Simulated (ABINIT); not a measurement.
Two runs on BaO (Fm-3m).

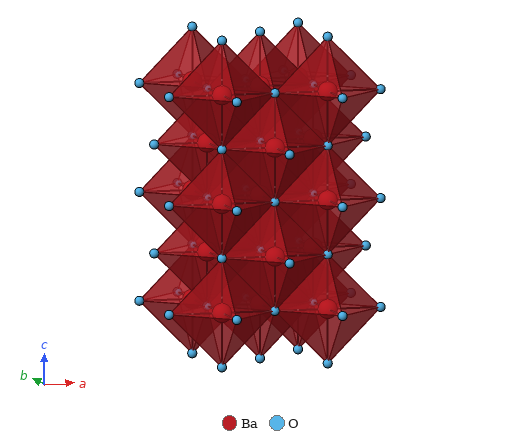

The structure (barium red, oxygen blue). 1×1×2 conventional cells are drawn. Some periodic images of atoms are drawn too.

The database entry behind the starting cell differs from later determinations by our own check (about 0.7 % short), so it need not match the best structure at ambient conditions.

```xyz
2
Lattice="0.0000 2.7500 2.7500 2.7500 0.0000 2.7500 2.7500 2.7500 0.0000" Properties=species:S:1:pos:R:3 pbc="T T T"
Ba    0.0000    0.0000    0.0000
O     2.7500    2.7500    2.7500
```

The cell and positions come from the Crystallography Open Database and are kept as given unless a step says otherwise. Spin-orbit coupling is left out unless a run names it.

The first (ABINIT, G0W0 on PBE, norm-conserving files, 4×4×4 mesh, 75 bands, screening to 136.1 eV, Godby-Needs plasmon pole) moved the gap on the mesh from 1.94 eV to 2.81 eV.

What gap does the second give (ABINIT, self-consistent COHSEX on PBE, norm-conserving files, 4×4×4 mesh, 75 bands, screening to 136.1 eV, static, carried to self-consistency)?

4.68 eV, that is +1.87 eV from the first. The static self-energy lacks the factor Z, and iterating it weakens the screening, so it overshoots.

The 4×4×4 mesh is coarse for this cell, which bears on the long-range parts of exchange and screening.

In the updated screening the q = 0 part is built from Kohn-Sham bands under a rigid shift, the other q from the quasiparticle levels.

Wall times in the study that this comes from, which may hold more runs than are used here (ABINIT, PBE, BaO, 2 atoms, cutoff 36 Ha), all on 8 MPI ranks of Intel Xeon 6975P-C (Granite Rapids), shared host:

| run | k-mesh | bands | screening cutoff | frequencies | runs | wall time |
| --- | --- | --- | --- | --- | --- | --- |
| SCF | 6×6×6 | – | – | – | 1 | 3.7 s |
| states at fixed density | 4×4×4 | 83 | – | – | 1 | 12 s |
| screening | 4×4×4 | 75 | 5 Ha | plasmon pole | 1 | 5.4 s |
| G0W0 self-energy | 4×4×4 | 75 | 5 Ha | plasmon pole | 1 | 3.4 s |
| self-consistent COHSEX self-energy, one cycle | 4×4×4 | 75 | 5 Ha | – | 7 | 15 s each |
| screening, one cycle | 4×4×4 | 75 | 5 Ha | – | 12 | 2.2 to 4.8 s each |

Each time is that of one step. Some steps read the files of earlier runs, which need not all be listed here.

[Paths, hosts, dates, memory and timing lines, banners, echoed tables and standing remarks are left out of the program output.]

[Logs are printed without paths, hosts, clocks, repeated set-up lines and the standing remarks that a program may print on its own settings, such as how far it seeks lower states.]

[Runs of the session that timed out or met a known fault of the program may be left out.]

[Hosts, paths, dates, database ids (printed as entryN), source tags and the programs' standing remarks are cut or masked in the printed files.]

[G0W0 gaps are taken among the corrected bands and points alone; a level outside them can change the order at an edge.]

[Where the unnamed code stands beside ABINIT at settings called matched, ABINIT's density can come from a denser mesh and the files from another edition; pairs whose starting gaps differed by over 0.03 eV were left out, so agreement reads better than it is.]
